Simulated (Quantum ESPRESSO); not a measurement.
# Tm2SO2: parallel and opposed starts, part 2 of 2

A self-consistent run ends on one state, which hangs on the start. Several orders of Tm2SO2 are started in Quantum ESPRESSO and their energies compared.

Quantum ESPRESSO 7.5; PBE; plane waves with SSSP 1.3 efficiency PBE potentials, no spin-orbit coupling.

So far: The starting structure; Start 1: ferro ++.

## Step 3: Run 2 (antiferro +−)

Contents of pw.in:

```
&CONTROL
  calculation = 'scf'
  prefix = 'pwscf'
  outdir = './tmp'
  pseudo_dir = './pseudo'
  disk_io = 'nowf'
/
&SYSTEM
  ibrav = 0
  nat = 5
  ntyp = 4
  ecutwfc = 55
  ecutrho = 440
  nbnd = 42
  occupations = 'smearing'
  smearing = 'fd'
  degauss = 0.00367493
  nspin = 2
  starting_magnetization(1) = 0.087
  starting_magnetization(2) = -0.087
  starting_magnetization(3) = 0
  starting_magnetization(4) = 0
/
&ELECTRONS
  conv_thr = 1d-08
  electron_maxstep = 150
  mixing_beta = 0.3
/
ATOMIC_SPECIES
Tm1   168.9342 Tm.paw.z_23.atompaw.wentzcovitch.v1.2.upf
Tm2   168.9342 Tm.paw.z_23.atompaw.wentzcovitch.v1.2.upf
S      32.0600 s_pbe_v1.4.uspp.F.UPF
O      15.9990 O.pbe-n-kjpaw_psl.0.1.UPF
CELL_PARAMETERS angstrom
   3.7430000000    0.0000000000    0.0000000000
  -1.8715000000    3.2415330864    0.0000000000
   0.0000000000    0.0000000000    6.5230000000
ATOMIC_POSITIONS crystal
Tm1     0.3333333333    0.6666666667    0.2818000000
Tm2     0.6666666667    0.3333333333    0.7182000000
S       0.0000000000    0.0000000000    0.0000000000
O       0.3333333333    0.6666666667    0.6290000000
O       0.6666666667    0.3333333333    0.3710000000
K_POINTS automatic
6 6 6 0 0 0
```

Started as:

```console
OMP_NUM_THREADS=1 mpirun -n 2 pw.x -nk 2 -in pw.in > pw.out
```

What it wrote:

```text
[banner, memory and clock lines left out]
Program PWSCF v.7.5 starts

     file Tm.paw.z_23.atompaw.wentzcovitch.v1.2.upf: wavefunction(s)  6S 0P 5D 0D 4F 0F renormalized
     file Tm.paw.z_23.atompaw.wentzcovitch.v1.2.upf: wavefunction(s)  6S 0P 5D 0D 4F 0F renormalized
     file O.pbe-n-kjpaw_psl.0.1.UPF: wavefunction(s)  2P renormalized
     Message from routine setup:
     using ibrav=0 with symmetry is DISCOURAGED, use correct ibrav instead

     bravais-lattice index     =            0
     lattice parameter (alat)  =       7.0732  a.u.
     unit-cell volume          =     534.0898 (a.u.)^3
     number of atoms/cell      =            5
     number of atomic types    =            4
     number of electrons       =        64.00
     number of Kohn-Sham states=           42
     kinetic-energy cutoff     =      55.0000  Ry
     charge density cutoff     =     440.0000  Ry
     scf convergence threshold =      1.0E-08
     mixing beta               =       0.3000
     number of iterations used =            8  plain     mixing
     Exchange-correlation= SLA  PW   PBX  PBC
                           (   1   4   3   4   0   0   0)

     celldm(1)=   7.073245  celldm(2)=   0.000000  celldm(3)=   0.000000
     celldm(4)=   0.000000  celldm(5)=   0.000000  celldm(6)=   0.000000

     crystal axes: (cart. coord. in units of alat)
               a(1) = (   1.000000   0.000000   0.000000 )
               a(2) = (  -0.500000   0.866025   0.000000 )
               a(3) = (   0.000000   0.000000   1.742720 )

     reciprocal axes: (cart. coord. in units 2 pi/alat)
               b(1) = (  1.000000  0.577350 -0.000000 )
               b(2) = (  0.000000  1.154701  0.000000 )
               b(3) = (  0.000000 -0.000000  0.573816 )

     PseudoPot. # 1 for Tm read from file:
     Tm.paw.z_23.atompaw.wentzcovitch.v1.2.upf
     Pseudo is Projector augmented-wave + core cor, Zval = 23.0

     PseudoPot. # 2 for Tm read from file:
     Tm.paw.z_23.atompaw.wentzcovitch.v1.2.upf
     Pseudo is Projector augmented-wave + core cor, Zval = 23.0

     PseudoPot. # 3 for S  read from file:
     s_pbe_v1.4.uspp.F.UPF
     Pseudo is Ultrasoft + core correction, Zval =  6.0

     PseudoPot. # 4 for O  read from file:
     O.pbe-n-kjpaw_psl.0.1.UPF
     Pseudo is Projector augmented-wave + core cor, Zval =  6.0

     atomic species   valence    mass     pseudopotential
     Tm1              23.00   168.93420     Tm( 1.00)
     Tm2              23.00   168.93420     Tm( 1.00)
     S                 6.00    32.06000     S ( 1.00)
     O                 6.00    15.99900     O ( 1.00)

     Starting magnetic structure
     atomic species   magnetization
     Tm1             0.087
     Tm2            -0.087
     S               0.000
     O               0.000

      6 Sym. Ops. (no inversion) found

   Cartesian axes

     site n.     atom                  positions (alat units)
         1        Tm1    tau(   1) = (  -0.0000000   0.5773503   0.4910984  )
         2        Tm2    tau(   2) = (   0.5000000   0.2886751   1.2516213  )
         3        S      tau(   3) = (   0.0000000   0.0000000   0.0000000  )
         4        O      tau(   4) = (  -0.0000000   0.5773503   1.0961707  )
         5        O      tau(   5) = (   0.5000000   0.2886751   0.6465490  )

     number of k points=    34  Fermi-Dirac smearing, width (Ry)=  0.0037
                       cart. coord. in units 2pi/alat
        k(    1) = (   0.0000000   0.0000000   0.0000000), wk =   0.0046296
        k(    2) = (   0.0000000   0.0000000   0.0956360), wk =   0.0092593
        k(    3) = (   0.0000000   0.0000000   0.1912719), wk =   0.0092593
        k(    4) = (   0.0000000   0.0000000  -0.2869079), wk =   0.0046296
        k(    5) = (   0.0000000   0.1924501   0.0000000), wk =   0.0277778
        [... 29 further k-points ...]

     Dense  grid:    83249 G-vectors     FFT dimensions: (  48,  48,  90)

     Smooth grid:    29423 G-vectors     FFT dimensions: (  36,  36,  60)

     Generating pointlists ...
     new r_m :   0.2466 (alat units)  1.7445 (a.u.) for type    1
     new r_m :   0.2466 (alat units)  1.7445 (a.u.) for type    2
     new r_m :   0.3127 (alat units)  2.2115 (a.u.) for type    3
     new r_m :   0.2466 (alat units)  1.7445 (a.u.) for type    4

     Initial potential from superposition of free atoms

     starting charge      63.9912, renormalised to      64.0000
     Starting wfcs are   76 randomized atomic wfcs
     Checking if some PAW data can be deallocated...

     Self-consistent Calculation

     iteration #  1     ecut=    55.00 Ry     beta= 0.30
     Davidson diagonalization with overlap
     ethr =  1.00E-02,  avg # of iterations =  2.4

     total energy              =   -1997.78949743 Ry
     estimated scf accuracy    <       5.32079056 Ry

     total magnetization       =    -3.30 Bohr mag/cell
     absolute magnetization    =     3.64 Bohr mag/cell

     iteration #  2     ecut=    55.00 Ry     beta= 0.30
     Davidson diagonalization with overlap
     ethr =  8.31E-03,  avg # of iterations =  5.1

     total energy              =   -1995.82172810 Ry
     estimated scf accuracy    <     177.67224780 Ry

     total magnetization       =    -0.13 Bohr mag/cell
     absolute magnetization    =     0.28 Bohr mag/cell

     [... further iterations left out ...]

     iteration # 43     ecut=    55.00 Ry     beta= 0.30
     Davidson diagonalization with overlap
     ethr =  4.29E-10,  avg # of iterations =  1.0

     total energy              =   -2000.85948933 Ry
     estimated scf accuracy    <       0.00000009 Ry

     total magnetization       =     0.03 Bohr mag/cell
     absolute magnetization    =     3.69 Bohr mag/cell

     iteration # 44     ecut=    55.00 Ry     beta= 0.30
     Davidson diagonalization with overlap
     ethr =  1.45E-10,  avg # of iterations =  1.0

     Magnetic moment per site  (integrated on atomic sphere of radius R)
     atom   1 (R=0.247)  charge= 19.1251  magn=  1.7865
     atom   2 (R=0.247)  charge= 19.1315  magn= -1.7664
     atom   3 (R=0.313)  charge=  5.2682  magn=  0.0026
     atom   4 (R=0.247)  charge=  6.0412  magn= -0.0182
     atom   5 (R=0.247)  charge=  6.0421  magn=  0.0242

     End of self-consistent calculation

     [... lines left out ...]
     the Fermi energy is    12.3578 ev

!    total energy              =   -2000.85948937 Ry
     estimated scf accuracy    <          1.3E-09 Ry
     smearing contrib. (-TS)   =      -0.00808867 Ry
     internal energy E=F+TS    =   -2000.85140070 Ry

     The total energy is F=E-TS. E is the sum of the following terms:
     one-electron contribution =    -644.13451455 Ry
     hartree contribution      =     318.47405111 Ry
     xc contribution           =     -94.72873721 Ry
     ewald contribution        =    -584.87694773 Ry
     one-center paw contrib.   =    -995.58525232 Ry

     total magnetization       =     0.03 Bohr mag/cell
     absolute magnetization    =     3.69 Bohr mag/cell

     convergence has been achieved in  44 iterations
```

It took 8.4 min on 2 MPI ranks of Arm Neoverse V2, shared host; peak memory 1.2 GiB; 17 min of CPU time.

Spin moment in the atom's sphere by atom:

| atom | spin moment in the atom's sphere (μB) |
| --- | --- |
| Tm1 | 1.79 |
| Tm2 | -1.77 |
| S3 | 0.00 |
| O4 | -0.02 |
| O5 | 0.02 |

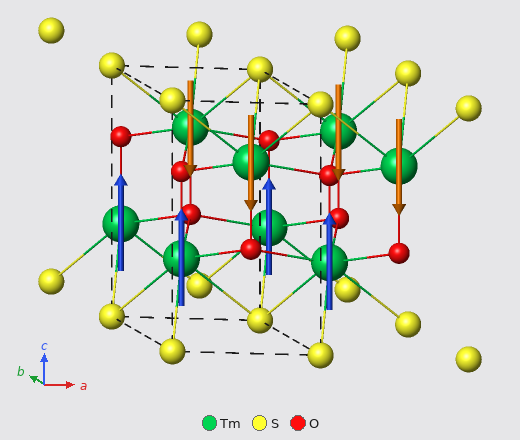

Spin moment in the atom's sphere as arrows, the longest 1.79 μB. Up and down stand for the sign. Arrows give size and sign along the axis of quantisation, drawn up and down the page. The two directions have two colours. Bonds to atoms that aren't drawn are left out. 2×2×1 cells are drawn. Some periodic images of atoms are drawn too.

Read from the output:

```yaml
smearing_term_ts: 0.1101 eV
magnetization: 0.029 μB
absolute_magnetization: 3.689 μB
final_state: antiferromagnetic
```

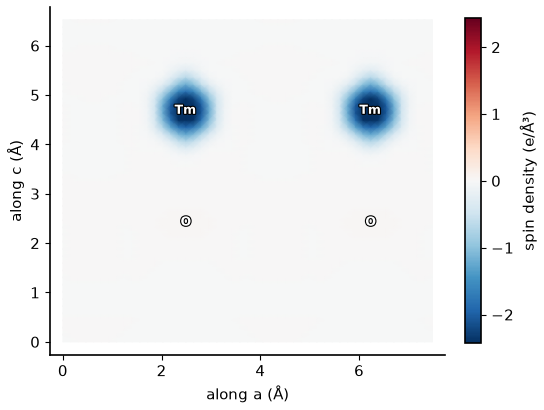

Spin density in the ac plane at fractional y = 0.333, with atoms of Tm and O within 0.2 Å of it.

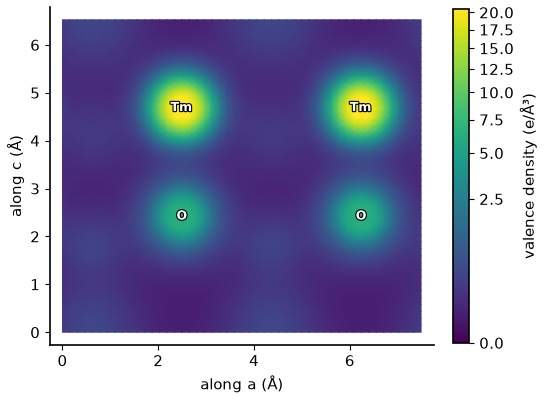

Valence density in the ac plane at fractional y = 0.333, with atoms of Tm and O within 0.2 Å of it. It is the smooth field of the valence electrons, not physical close to the nuclei. The colour scale is stretched toward low values.

## Step 4: Run 3, typed as no spin polarisation

Contents of pw.in:

```
&CONTROL
  calculation = 'scf'
  prefix = 'pwscf'
  outdir = './tmp'
  pseudo_dir = './pseudo'
  disk_io = 'nowf'
/
&SYSTEM
  ibrav = 0
  nat = 5
  ntyp = 3
  ecutwfc = 55
  ecutrho = 440
  nbnd = 42
  occupations = 'smearing'
  smearing = 'fd'
  degauss = 0.00367493
/
&ELECTRONS
  conv_thr = 1d-08
  electron_maxstep = 150
  mixing_beta = 0.3
/
ATOMIC_SPECIES
Tm    168.9342 Tm.paw.z_23.atompaw.wentzcovitch.v1.2.upf
S      32.0600 s_pbe_v1.4.uspp.F.UPF
O      15.9990 O.pbe-n-kjpaw_psl.0.1.UPF
CELL_PARAMETERS angstrom
   3.7430000000    0.0000000000    0.0000000000
  -1.8715000000    3.2415330864    0.0000000000
   0.0000000000    0.0000000000    6.5230000000
ATOMIC_POSITIONS crystal
Tm      0.3333333333    0.6666666667    0.2818000000
Tm      0.6666666667    0.3333333333    0.7182000000
S       0.0000000000    0.0000000000    0.0000000000
O       0.3333333333    0.6666666667    0.6290000000
O       0.6666666667    0.3333333333    0.3710000000
K_POINTS automatic
6 6 6 0 0 0
```

What it wrote:

```text
     [... lines left out ...]
Program PWSCF v.7.5 starts
     [... lines left out ...]
     number of atoms/cell      =            5
     [... lines left out ...]
     number of electrons       =        64.00
     number of Kohn-Sham states=           42
     kinetic-energy cutoff     =      55.0000  Ry
     charge density cutoff     =     440.0000  Ry
     scf convergence threshold =      1.0E-08
     [... lines left out ...]
     12 Sym. Ops., with inversion, found
     [... lines left out ...]
     number of k points=    34  Fermi-Dirac smearing, width (Ry)=  0.0037
     [... lines left out ...]
     iteration # 16     ecut=    55.00 Ry     beta= 0.30
     [... lines left out ...]
     the Fermi energy is    12.2816 ev
!    total energy              =   -2000.77105365 Ry
     estimated scf accuracy    <          2.1E-09 Ry
     smearing contrib. (-TS)   =      -0.01790309 Ry
     [... lines left out ...]
     convergence has been achieved in  16 iterations
```

The job ended after 99 s (2 MPI ranks; peak memory 1 GiB).

Numbers from this step:

```
smearing term TS : 0.2436 eV
final state      : non-magnetic (no spin polarisation)
```

## Step 5: What a mistake does

As a test, an input with a fault in it is run.

Edit pw.in of step 4 so:

```diff
@@ -13,6 +13,9 @@
   ecutrho = 440
-  nbnd = 42
+  nbnd = 44
   occupations = 'smearing'
   smearing = 'fd'
-  degauss = 0.00367493
+  nspin = 2
+  starting_magnetization(1) = 0.087
+  starting_magnetization(2) = 0
+  starting_magnetization(3) = 0
 /
@@ -20,3 +23,3 @@
   conv_thr = 1d-08
-  electron_maxstep = 150
+  electron_maxstep = 100
   mixing_beta = 0.3
```

What it wrote:

```text
     [... lines left out ...]
Program PWSCF v.7.5 starts
     Error in routine  set_occupations (1):
      smearing requires a value for gaussian broadening (degauss)
 %%%%%%%%%%%%%%%%%%%%%%%%%%%%%%%%%%%%%%%%%%%%%%%%%%%%%%%%%%%%%%%%%%%%%%%%%%%%%%
     stopping ...
```

Run time: 0.56 s. Hardware: 2 MPI ranks; peak memory 0.07 GiB.

The input was rejected at the start.

The program's message: “set_occupations (1): smearing requires a value for gaussian broadening (degauss)”

The fault put into the input: smearing without a width.

## Step 6: Ranking

An order is kept where moments of 0.15 μB or more survive with the typed signs; meshes match where a doubled cell samples the same k points as the first cell.

Orders:

| start | final state | typed order kept | energy over the lowest (meV a seeded atom) | largest site moment (μB) | net moment (μB a cell of the first run) | mesh matched | CPU time (s) |
| --- | --- | --- | --- | --- | --- | --- | --- |
| ferro ++ | ferromagnetic | yes | 0 | 1.807 | 3.994 | yes | 490.7 |
| antiferro +- | antiferromagnetic | yes | 29.3 | 1.786 | 0.02859 | yes | 1004 |
| no spin polarisation | non-magnetic | - | 630.9 | 0 | 0 | yes | 197.8 |

## Step 7: Outcome

| Property | Result |
| --- | --- |
| lowest state found | ferromagnetic (from ferro ++) |
| largest site moment | 1.81 μB |
| next state with moments | antiferromagnetic, 29.3 meV a seeded atom higher |
| state without moments | 631 meV a seeded atom higher |

**Reading.** Forming the moments gains more than four times the spread of the orders, as local moments do. The smearing terms TS of the orders run from 37 to 55 meV a seeded atom, so the differences would change at a smaller width: an order with a larger TS is lowered more by the smearing. Only these 3 starts were compared; other wavevectors, canted and longer-period orders were not. Open 4f shells have many stationary orbital fillings, so the state need not be the lowest, and spin-only moments miss the orbital part. Without a U the 4f states are treated as itinerant, which they seldom are.

[Logs and program files are shortened in this print: banners, set-up blocks, solver, clock and traceback lines can be left out without a mark of their own.]

[Logs are printed without paths, hosts, clocks, repeated set-up lines and the standing remarks that a program may print on its own settings, such as how far it seeks lower states.]

[Hosts, paths, dates, database ids (printed as entryN), source tags and the programs' standing remarks are cut or masked in the printed files.]

[Where a cell is said to come from a database of computed structures, the database is the Materials Project.]
